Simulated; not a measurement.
# Energy along a hop: V_O in LaScO₃

An O vacancy in LaScO₃ (Pnma), in a supercell of 40 atoms. A path for an O atom between two relaxed sites was found by the nudged elastic band method with five images, the highest of which climbs to the saddle (PBE). Points are images; the line only guides the eye.

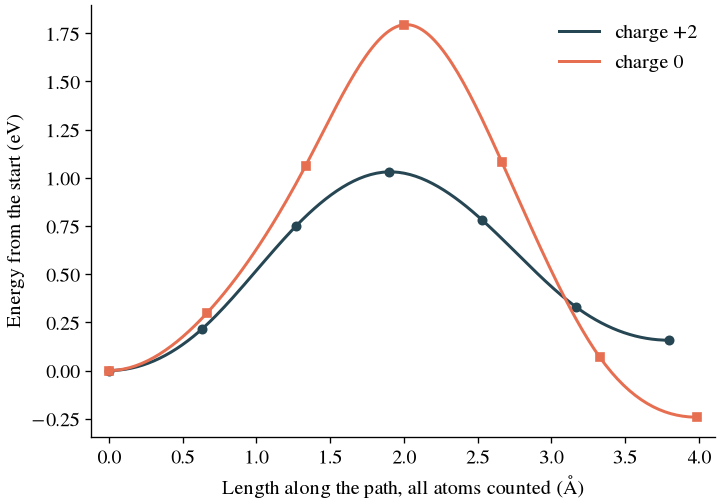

The hop is easiest in charge state +2 and hardest in 0. The barrier in charge state +2 is 1.03 eV forwards and 0.87 eV back; the end lies 0.16 eV above the start. At the highest image the moving O atom is 1.95 Å from its nearest neighbour, a Sc atom, against 2.10 Å at the start. The barrier in charge state 0 is 1.79 eV forwards and 2.04 eV back; the end lies 0.24 eV below the start. With an assumed attempt frequency of 10¹³ per second, that means about 22000 hops per second at 600 K in charge state +2. No image-charge correction is applied; it largely cancels along a path at fixed charge. The host's structure is taken as given; whether LaScO₃ has it at room conditions isn't tested.

Values given without a source come from calculations.

Measured cost of the runs behind these results (nudged elastic band, PBE, La8Sc8O23, 39 atoms, k-mesh 1×1×1, cutoff 420 eV), all on 4 threads of Arm Neoverse N1, shared host:

| charge | wall time |
| --- | --- |
| +2 | 8.6 min |
| 0 | 11 min |
